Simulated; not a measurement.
# GaP: Mn on a Ga site, part 2 of 3

Aim: make a Mn on a Ga site in a supercell of 16 atoms of GaP, relax it, and find its formation energy, moment and surroundings.

DFT PBE, scalar-relativistic, plane waves, PAW. Earlier steps stand in the parts before.

**5. The output, continued: Mn on a Ga site (a), charge +0, atoms relaxed at the host's cell**

The log, continued:

```text
SCF iter   2: F=—  HF=-36430.251277 eV  |F-HF|=—  |Δ(HF+E_count)|=   7.40e-4  Δρ=3.70e-4 (↑3.70e-4 ↓2.56e-4)  dr2=5.96e-4  dr2_m=1.55e-4  M=4.000 μB ∫|m|=4.325 μB  β_m=0.61  ethr=4.37e-6  ⟨swp⟩=2.8  Hψ=2579  notcnv=0  defer=175
SCF iter   3: F=—  HF=-36430.251386 eV  |F-HF|=—  |Δ(HF+E_count)|=   1.09e-4  Δρ=1.05e-4 (↑1.05e-4 ↓6.98e-5)  dr2=5.49e-5  dr2_m=1.02e-5  M=4.000 μB ∫|m|=4.328 μB  β_m=0.71  ethr=4.08e-7  ⟨swp⟩=2.2  Hψ=2638  notcnv=0  defer=175
SCF iter   4: F=—  HF=-36430.251405 eV  |F-HF|=—  |Δ(HF+E_count)|=   1.94e-5  Δρ=3.43e-5 (↑3.43e-5 ↓2.19e-5)  dr2=9.07e-6  dr2_m=8.46e-7  M=4.000 μB ∫|m|=4.329 μB  β_m=0.71  ethr=3.76e-8  ⟨swp⟩=2.1  Hψ=2620  notcnv=0  defer=175
SCF iter   5: F=—  HF=-36430.251406 eV  |F-HF|=—  |Δ(HF+E_count)|=   1.02e-6  Δρ=1.54e-5 (↑1.54e-5 ↓9.63e-6)  dr2=1.33e-6  dr2_m=1.97e-7  M=4.000 μB ∫|m|=4.329 μB  β_m=0.71  ethr=6.21e-9  ⟨swp⟩=2.2  Hψ=2619  notcnv=0  defer=175
SCF iter   6: F=—  HF=-36430.251407 eV  |F-HF|=—  |Δ(HF+E_count)|=   3.08e-7  Δρ=4.93e-6 (↑4.93e-6 ↓3.91e-6)  dr2=2.09e-7  dr2_m=1.45e-8  M=4.000 μB ∫|m|=4.329 μB  β_m=0.75  ethr=9.12e-10  ⟨swp⟩=2.6  Hψ=2698  notcnv=0  defer=175
SCF iter   7: F=—  HF=-36430.251407 eV  |F-HF|=—  |Δ(HF+E_count)|=   1.36e-7  Δρ=3.34e-6 (↑3.34e-6 ↓1.23e-6)  dr2=4.97e-8  dr2_m=7.95e-9  M=4.000 μB ∫|m|=4.329 μB  β_m=0.70  ethr=1.43e-10  ⟨swp⟩=3.0  Hψ=2720  notcnv=0  defer=175
SCF iter   8: F=-36430.251407 eV  HF=-36430.251407 eV  |F-HF|=4.14e-9  |Δ(HF+E_count)|=   1.02e-8  Δρ=5.27e-7 (↑5.27e-7 ↓4.80e-7)  dr2=3.44e-9  dr2_m=1.37e-10  M=4.000 μB ∫|m|=4.329 μB  ethr=3.40e-11  ⟨swp⟩=15.7  Hψ=11517  notcnv=0
SCF 5 converged in 8 iterations: F = -36430.251407 eV  dr2 = 3.44e-9
relax step   5: F+E_penalty+E_count = -36430.25140681 eV  Δ(F+E_penalty+E_count) = +4.408e-3 eV  max|allowed force component| = 1.613e-1 eV/Å  Δτ_max = 0.0224 Å  (8 SCF iters, rejected (line search))
Initial density: read from a saved state, or passed on in memory by an earlier SCF of this step, an earlier step, the calling program or the single point that the run made first
iter 1 solved again at ethr=5.15e-8 eV; its pass at ethr=3.10e-3 eV (dr2=7.51e-5 eV) is discarded
SCF iter   1: F=—  HF=-36430.255814 eV  |F-HF|=—  |Δ(HF+E_count)|=         —  Δρ=1.23e-5 (↑1.23e-5 ↓1.32e-6)  dr2=4.26e-7  dr2_m=1.27e-7  M=4.000 μB ∫|m|=4.307 μB  β_m=0.65  ethr=5.15e-8  ⟨swp⟩=5.4  Hψ=11265  notcnv=0
preconditioner: auto → Kerker (q_TF=auto, 2.340 Å⁻¹)  [metal: Δε(μ)=0.001 eV  Ē_g=13.073 eV  σ=0.010 eV  W_gap=0.04  n_scr=64 (ndim 8)  ℏωp=23.9 eV  f_vac=0.012  D(μ)=49.51/eV (n_scr^D=748)]
spin=Collinear: Kerker preconditioning applied to the charge; magnetization (m = ρ↑ − ρ↓) channel mixes plain (no charge-response kernel on spin).
SCF iter   2: F=—  HF=-36430.255814 eV  |F-HF|=—  |Δ(HF+E_count)|=   7.41e-7  Δρ=7.58e-6 (↑7.58e-6 ↓1.45e-6)  dr2=1.56e-7  dr2_m=4.73e-8  M=4.000 μB ∫|m|=4.307 μB  β_m=0.36  ethr=2.92e-10  ⟨swp⟩=2.4  Hψ=2478  notcnv=0
SCF iter   3: F=-36430.255814 eV  HF=-36430.255814 eV  |F-HF|=6.68e-8  |Δ(HF+E_count)|=   2.10e-9  Δρ=4.62e-6 (↑4.62e-6 ↓2.14e-6)  dr2=9.91e-8  dr2_m=1.69e-8  M=4.000 μB ∫|m|=4.307 μB  ethr=6.85e-11  ⟨swp⟩=10.1  Hψ=10324  notcnv=0
SCF 6 converged in 3 iterations: F = -36430.255814 eV  dr2 = 9.91e-8
relax step   6: F+E_penalty+E_count = -36430.25581439 eV  Δ(F+E_penalty+E_count) = +2.263e-9 eV  max|allowed force component| = 1.388e-2 eV/Å  Δτ_max = 0.0000 Å  (3 SCF iters, accepted)
SCF converged after 3 iterations
Magnetization: 4.0000 μB (75.0000 up, 71.0000 down)
Absolute magnetization: 4.3016 μB (∫|ρ↑−ρ↓|, with the PAW one-centre terms)
Spin contamination: 0.2157 ħ² per cell (⟨S²⟩ above its minimum at these occupations)
Per-site moments (μB) at R_I (Å): [(3.357488367888691, 0.9702433956248399), (0.013669298817102915, 0.9832919259116001), (0.014246233655281352, 0.9842130110618413), (0.013955019874091677, 0.9840693241168558), (0.014345439054593066, 0.9841426536530355), (0.014107558962158132, 0.9845665528329395), (0.014467675782187188, 0.9841756873949874), (0.0005273326702052462, 0.9824355092467509), (-0.017618288473110442, 0.9706627334560896), (-0.0013363692354320539, 0.983178031231322), (-0.0020972545361149235, 0.9824355092467509), (-0.0011265492728611134, 0.9827043892428227), (-0.023310382283097796, 0.9703965307056484), (-0.027474734375347528, 0.9712673672335064), (-0.020382959385369808, 0.9702433956248399), (-0.0017050428395098205, 0.9835386739190529)]
Free energy (F): -36430.255814 eV
Harris-Foulkes:  -36430.255814 eV  (|F-HF|=6.68e-8)
Internal energy: -36430.253339 eV  (E = F + TS)
E sigma→0 (E₀):  -36430.254577 eV
Entropy (-TS):   -0.002476 eV (-0.155 meV/atom)
Fermi energy:    7.248247 eV
--- Per-component energies (eV) ---
  E_band       = -789.672860
  E_kinetic    = 1669.303105
  E_local      = -18298.182047  (includes V_loc(G=0)·N_el)
  E_nonlocal   = 3492.705900
  E_hartree    = 8312.980169
  E_xc         = -1084.876351
  E_vxc        = -1031.787187  (∫ρ·V_xc dr)
  E_paw        = -19783.216793  (= ΣΔE_a)
  E_vpaw       = -3247.660035  (= ΣTr[D̂ρ^β])
  E_aug_tail   = -0.000588  (compensation charges beyond the density's cutoff)
  E_ewald      = -10738.966734
  E_smearing   = -0.002476  (= −TS)
  E_closure    = 0.000000  (closes the sum)
  Σ components = -36430.255814   (vs F -36430.255814, Δ=0.00e0)
--- Forces (eV/Å), atoms counted from 1 ---
  atom   1  Mn     0.00013079    -0.00831254    -0.01141727
  atom   2  Ga    -0.00302861     0.00711562     0.00863883
  atom   3  Ga    -0.00462299     0.00478758    -0.00224054
  atom   4  Ga    -0.00874772     0.00065792    -0.00445556
  atom   5  Ga     0.00475388    -0.01126834    -0.00254629
  atom   6  Ga    -0.01356240    -0.00462914    -0.00113519
  atom   7  Ga    -0.00229891    -0.00482851    -0.00474247
  atom   8  Ga    -0.00045966    -0.00599006    -0.01078112
  atom   9  P      0.00031388    -0.00560293     0.00175682
  atom  10  P      0.00831788     0.00218367    -0.00196554
  atom  11  P      0.00226298     0.00629458     0.00664048
  atom  12  P      0.00188371    -0.00093360     0.00835154
  atom  13  P      0.00416133     0.01388009     0.00117826
  atom  14  P      0.00140182    -0.00289039     0.01365335
  atom  15  P      0.00865454     0.00648442    -0.00277895
  atom  16  P      0.00084123     0.00303848     0.00185523
  max |Σ_I F_I| component: 1.32e-5 eV/Å
--- Band table (eV; the first three rows and the last of 16) ---
  k-point 0 ↑: bands = ["-74.1425", "-42.8919", "-42.8830", "-42.8787", "-7.8295", "-7.8288", "-7.8277", "-7.8070", "-7.7866", "-7.7835", "-7.7820", "-7.7288", "-7.7283", "-7.7263", "-7.7140", "-7.7131", "-7.7130", "-7.7129", "-7.7124", "-7.6932", "-7.6930", "-7.6926", "-7.6762", "-7.6757", "-7.6755", "-7.6748", "-7.6732", "-7.6723", "-7.6461", "-7.6459", "-7.6434", "-7.6427", "-7.6417", "-7.6389", "-7.6388", "-7.6382", "-7.6299", "-7.6260", "-7.6256", "-5.3568", "-3.5067", "-3.5035", "-3.5019", "-3.2413", "-2.6265", "-2.6232", "-2.6221", "0.1491", "0.1504", "0.2575", "0.3884", "0.3894", "0.3914", "1.9625", "3.7847", "3.7867", "3.7907", "4.2243", "4.2253", "4.2261", "4.2313", "4.2356", "4.5448", "4.5483", "4.5492", "5.7281", "5.7311", "5.7332", "5.9642", "5.9662", "6.2896", "6.2919", "6.2933", "7.6288", "7.6312", "7.6369", "8.3820", "8.4149", "8.4169", "8.4190", "8.5716", "8.8828", "8.8851", "8.8950", "8.9001", "8.9016", "10.8461", "10.8484", "10.8489", "10.9126", "11.5186"]
  k-point 1 ↑: bands = ["-74.1425", "-42.8919", "-42.8830", "-42.8787", "-7.8174", "-7.8149", "-7.8131", "-7.8033", "-7.7903", "-7.7868", "-7.7712", "-7.7485", "-7.7192", "-7.7189", "-7.7175", "-7.7157", "-7.7017", "-7.7003", "-7.6995", "-7.6989", "-7.6977", "-7.6966", "-7.6932", "-7.6920", "-7.6872", "-7.6617", "-7.6607", "-7.6604", "-7.6581", "-7.6569", "-7.6544", "-7.6443", "-7.6432", "-7.6430", "-7.6410", "-7.6397", "-7.6357", "-7.6308", "-7.6286", "-4.7122", "-4.5470", "-3.1909", "-3.1887", "-3.1711", "-3.1706", "-3.1666", "-2.8899", "0.7411", "0.7439", "0.7584", "0.8188", "0.8213", "2.0502", "2.6425", "3.2752", "3.3860", "3.3898", "3.5710", "3.6255", "3.6284", "3.9802", "3.9840", "4.3012", "4.5344", "4.5361", "4.8488", "4.8620", "5.0706", "5.0726", "5.4854", "5.4864", "5.6220", "6.2459", "6.2477", "7.2485", "7.2541", "8.8679", "9.0062", "9.2594", "9.2640", "9.3194", "9.6664", "9.6728", "10.6867", "11.5329", "11.5348", "11.6217", "11.6301", "11.6737", "11.7122", "11.7215"]
  k-point 2 ↑: bands = ["-74.1425", "-42.8919", "-42.8830", "-42.8787", "-7.8164", "-7.8162", "-7.8153", "-7.8039", "-7.7862", "-7.7846", "-7.7755", "-7.7451", "-7.7241", "-7.7235", "-7.7126", "-7.7123", "-7.7015", "-7.7006", "-7.6999", "-7.6968", "-7.6961", "-7.6945", "-7.6935", "-7.6931", "-7.6926", "-7.6644", "-7.6626", "-7.6613", "-7.6540", "-7.6539", "-7.6520", "-7.6473", "-7.6465", "-7.6416", "-7.6370", "-7.6354", "-7.6351", "-7.6339", "-7.6327", "-4.7127", "-4.5472", "-3.1911", "-3.1893", "-3.1745", "-3.1652", "-3.1633", "-2.8925", "0.7386", "0.7414", "0.7571", "0.8178", "0.8200", "2.0494", "2.6457", "3.2775", "3.3906", "3.3931", "3.5682", "3.6281", "3.6319", "3.9824", "3.9855", "4.3034", "4.5342", "4.5372", "4.8469", "4.8594", "5.0690", "5.0712", "5.4837", "5.4844", "5.6244", "6.2410", "6.2450", "7.2508", "7.2519", "8.8682", "9.0049", "9.2593", "9.2670", "9.3122", "9.6674", "9.6720", "10.6906", "11.5269", "11.5338", "11.6144", "11.6250", "11.6689", "11.7190", "11.7290"]
  k-point 7 ↓: bands = ["-70.3175", "-39.1532", "-39.1344", "-39.1185", "-7.8129", "-7.8123", "-7.8105", "-7.7988", "-7.7821", "-7.7779", "-7.7681", "-7.7422", "-7.7174", "-7.7168", "-7.7099", "-7.7088", "-7.6992", "-7.6952", "-7.6944", "-7.6931", "-7.6918", "-7.6897", "-7.6892", "-7.6881", "-7.6843", "-7.6594", "-7.6562", "-7.6535", "-7.6532", "-7.6501", "-7.6495", "-7.6419", "-7.6406", "-7.6355", "-7.6332", "-7.6329", "-7.6302", "-7.6287", "-7.6248", "-4.7052", "-4.5208", "-3.1874", "-3.1836", "-3.1674", "-3.1592", "-3.1497", "-2.8579", "0.7657", "0.7783", "0.7818", "0.8550", "0.8568", "2.2081", "2.8994", "3.3678", "3.6610", "3.6621", "3.7114", "3.7352", "3.7415", "4.6009", "4.7562", "4.7637", "4.8523", "4.8724", "5.0628", "5.0729", "5.7073", "5.7095", "6.1926", "6.1949", "7.8735", "7.8755", "7.8840", "8.6784", "8.6982", "8.8736", "9.0550", "9.2740", "9.2835", "9.3500", "10.1959", "10.2035", "11.1393", "11.5560", "11.5625", "11.6517", "11.6567", "11.7033", "11.7898", "11.8006"]
--- Relaxed structure (6 steps of the walk, 5 accepted, 0 SCFs on fresh bases) ---
  F+E_penalty+E_count = -36430.25581439 eV   max|allowed force component| = 1.388e-2 eV/Å
  atoms:
    - { symbol: Mn, position: [0.4989208365224893, 0.501049977977767, -0.001690906087514099] }
    - { symbol: Ga, position: [0.4988847524816088, 0.0008111228061221387, -0.0004539083803322963] }
    - { symbol: Ga, position: [0.998875972026571, 0.5005417780475605, -0.0012646898638861148] }
    - { symbol: Ga, position: [0.9990756627836217, 0.001565467347993843, -0.0011824149590974886] }
    - { symbol: Ga, position: [0.498875565408208, 0.5006824534583816, 0.499335635928438] }
    - { symbol: Ga, position: [0.49849777555010916, 0.0022022298977479315, 0.49951694759801474] }
    - { symbol: Ga, position: [0.9997701835876812, 0.5010726577415254, 0.49890146536372415] }
    - { symbol: Ga, position: [0.9990484222380248, 0.0013135029821741417, 0.4989015265677933] }
    - { symbol: P, position: [0.3757287476174325, 0.37873117972022025, 0.3684853522314773] }
    - { symbol: P, position: [0.3739998576920256, 0.8761066041867033, 0.37454129666459224] }
    - { symbol: P, position: [0.8741952219198496, 0.3759823467669481, 0.37408057610186807] }
    - { symbol: P, position: [0.8739780976087498, 0.8764044688281224, 0.3741095214893152] }
    - { symbol: P, position: [0.3750404473332095, 0.3778092580214225, 0.8753530701265507] }
    - { symbol: P, position: [0.37552217865281157, 0.8714579553536203, 0.8757236360799308] }
    - { symbol: P, position: [0.8689398116452711, 0.37804564996413736, 0.8749428313978598] }
    - { symbol: P, position: [0.8741058938323369, 0.8759558568995544, 0.8739909255412659] }
--- Löwdin populations: 16 sites ---
  site symbol       q [e]    m [muB]
     0     Mn     14.1310     3.7716
     1     Ga     12.9443     0.0371
     2     Ga     12.9433     0.0371
     3     Ga     12.9431     0.0364
     4     Ga     12.9428     0.0364
     5     Ga     12.9431     0.0367
     6     Ga     12.9432     0.0372
     7     Ga     12.9245     0.0009
     8      P      5.1836    -0.0092
     9      P      5.0174    -0.0021
    10      P      5.0168    -0.0035
    11      P      5.0175    -0.0017
    12      P      5.1777    -0.0227
    13      P      5.1693    -0.0356
    14      P      5.1807    -0.0156
    15      P      5.0173    -0.0028
  spilling = 0.003455 (of n_electrons = 146.000000)
```

It took 9.4 min on 2 threads of Intel Xeon at 2.50GHz (Skylake/Cascade Lake), shared host; peak memory 1 GiB.

Relaxation path:

```csv
step,energy from step 1 (eV/cell),largest force component (eV/Å)
1,0.0000,0.9567
2,-0.1800,0.3700
3,-0.2073,0.0140
4,-0.2073,0.0139
5x,-0.2029,0.1613
6,-0.2073,0.0139
```

Step 1 is the start. Step 4 solves the same geometry again. 1 step was tried and not accepted (marked x).

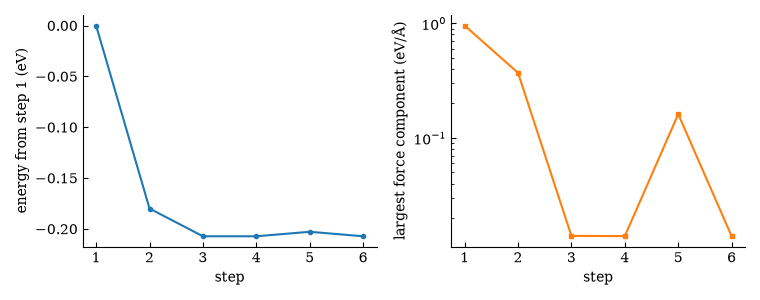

How energy and force went from step to step.

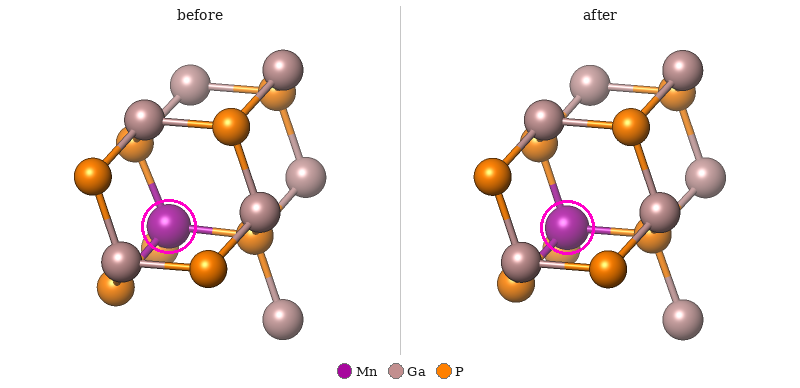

The structure before (left) and after (right), drawn at the same scale. Each atom of the cell is drawn once, at one copy chosen for all pictures, so bonds across the cell's faces may be missing.

The atom that moved most is P9, by 0.13 Å.

The cell's moment is 4.00 μB; within the atoms' spheres the largest parts sit on Mn1 (3.36).

For the maps the cell is shifted so that the defect's site lies at its middle.

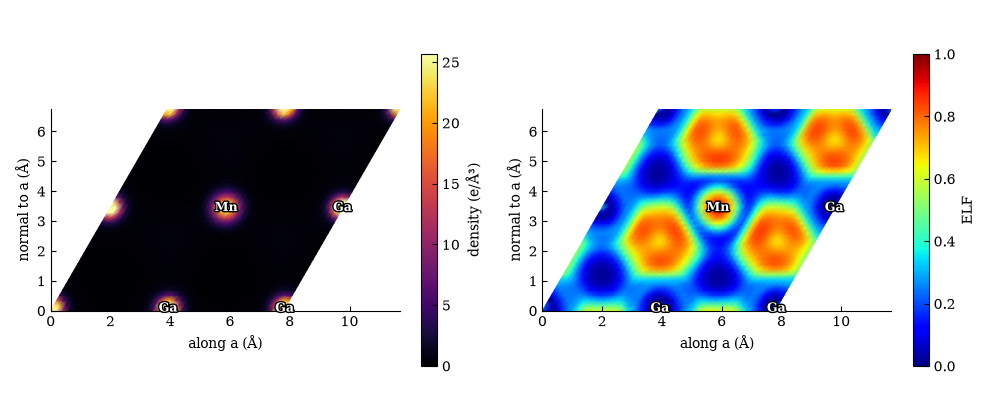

Density (left) and ELF (right) in a lattice plane of the grid's cell (edges 7.79 and 7.79 Å, at 0.501 of the third edge), which holds Mn and Ga. Only atoms in the plane are labelled; the density scale stops at 25.68 e/Å³. Both are smooth fields of the valence electrons: close to the nuclei they are not physical.

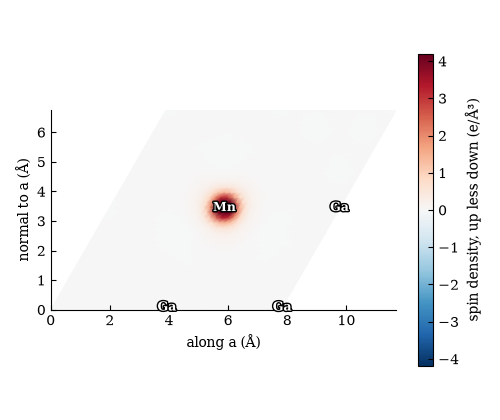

Spin density in a lattice plane of the grid's cell (edges 7.79 and 7.79 Å, at 0.501 of the third edge), which holds Mn and Ga.

Outside the cores ELF peaks at 0.92 in the shell around P, 0.8 Å from P; 0.92 on the P–Ga line, 0.8 Å from P; 0.90 on the P–Mn line, 0.8 Å from P.

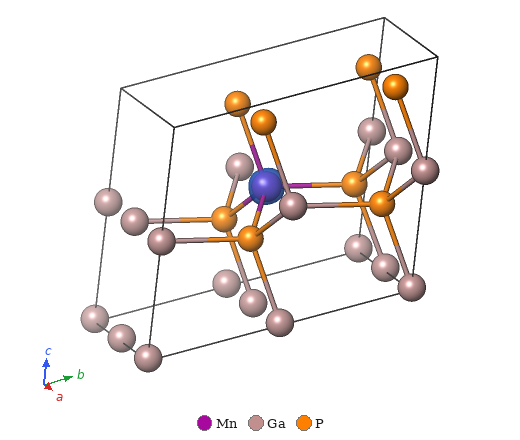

Surfaces of spin density at ±1.726 e/Å³ (blue: more up, orange: more down), with the defect at the middle of the cell.

**6. Charge 0, second spin start**

From the relaxed positions the run starts again with a total moment of 2 μB; the lower of the two states is kept.

The input, input.yaml:

```yaml
crystal:
  lattice:
    - [0.0, 5.5050736064, -5.5050736064]
    - [5.5050736064, 5.5050736064, 0.0]
    - [5.5050736064, 0.0, -5.5050736064]
  atoms:
    - { symbol: Mn, position: [0.4989208365, 0.501049978, -0.0016909061], spin: 2.0 }
    - { symbol: Ga, position: [0.4988847525, 0.0008111228, -0.0004539084] }
    - { symbol: Ga, position: [0.998875972, 0.500541778, -0.0012646899] }
    - { symbol: Ga, position: [0.9990756628, 0.0015654673, -0.001182415] }
    - { symbol: Ga, position: [0.4988755654, 0.5006824535, 0.4993356359] }
    - { symbol: Ga, position: [0.4984977756, 0.0022022299, 0.4995169476] }
    - { symbol: Ga, position: [0.9997701836, 0.5010726577, 0.4989014654] }
    - { symbol: Ga, position: [0.9990484222, 0.001313503, 0.4989015266] }
    - { symbol: P, position: [0.3757287476, 0.3787311797, 0.3684853522] }
    - { symbol: P, position: [0.3739998577, 0.8761066042, 0.3745412967] }
    - { symbol: P, position: [0.8741952219, 0.3759823468, 0.3740805761] }
    - { symbol: P, position: [0.8739780976, 0.8764044688, 0.3741095215] }
    - { symbol: P, position: [0.3750404473, 0.377809258, 0.8753530701] }
    - { symbol: P, position: [0.3755221787, 0.8714579554, 0.8757236361] }
    - { symbol: P, position: [0.8689398116, 0.37804565, 0.8749428314] }
    - { symbol: P, position: [0.8741058938, 0.8759558569, 0.8739909255] }
  host:
    lattice:
      - [0.0, 2.7525368032, 2.7525368032]
      - [2.7525368032, 0.0, 2.7525368032]
      - [2.7525368032, 2.7525368032, 0.0]
    atoms:
      - { symbol: Ga, position: [0.0, 0.0, 0.0] }
      - { symbol: P, position: [0.25, 0.25, 0.25] }
basis:
  ecutwfc: 420
  xc_grid: 2
kpoints:
  mp_grid: { grid: [2, 2, 2], shift: [0.0, 0.0, 0.0] }
hamiltonian:
  xc: pbe
scf:
  occupations: { method: gaussian, width: 0.01 }
output:
  forces: true
  stress: false
  eigenvalues: true
  populations: true
  charged_corrections: { defect_position: [0.5, 0.5, 0.0] }
magnetization:
  spin_polarized: true
relax:
  adjacent_minimum: "off"
  f_tol: 0.025
  max_steps: 45
```

Launch:

```
$ dft run input.yaml --threads 2 --pin off --max-ram 5120MiB --backend cpu --events-out ev --progress --plain --runs-dir out
```

The log of the run, cut to the lines that bear on the results:

```text
Warning: RAYON_NUM_THREADS=2 ignored (pool sized by the plan → 2); use --threads N
[...]
Pseudopotentials: kind: paw
Pseudopotential: Mn, paw, valence charge 15, recommended cutoff 420 eV (normal), Mn.paw
Pseudopotential: Ga, paw, valence charge 13, recommended cutoff 420 eV (normal), Ga.paw
Pseudopotential: P, paw, valence charge 5, recommended cutoff 420 eV (normal), P.paw
Functional definition: PBE
[...]
Crystal: 16 atoms, lattice volume = 333.672 Å³
[...]
relax step   2: F+E_penalty+E_count = -36430.25581439 eV  Δ(F+E_penalty+E_count) = -6.275e-6 eV  max|allowed force component| = 1.390e-2 eV/Å  Δτ_max = 0.0000 Å  (5 SCF iters, accepted)
[...]
relax step   3: F+E_penalty+E_count = -36430.25137298 eV  Δ(F+E_penalty+E_count) = +4.441e-3 eV  max|allowed force component| = 1.623e-1 eV/Å  Δτ_max = 0.0225 Å  (8 SCF iters, rejected (line search))
[...]
```

[end of part 2 of 3]
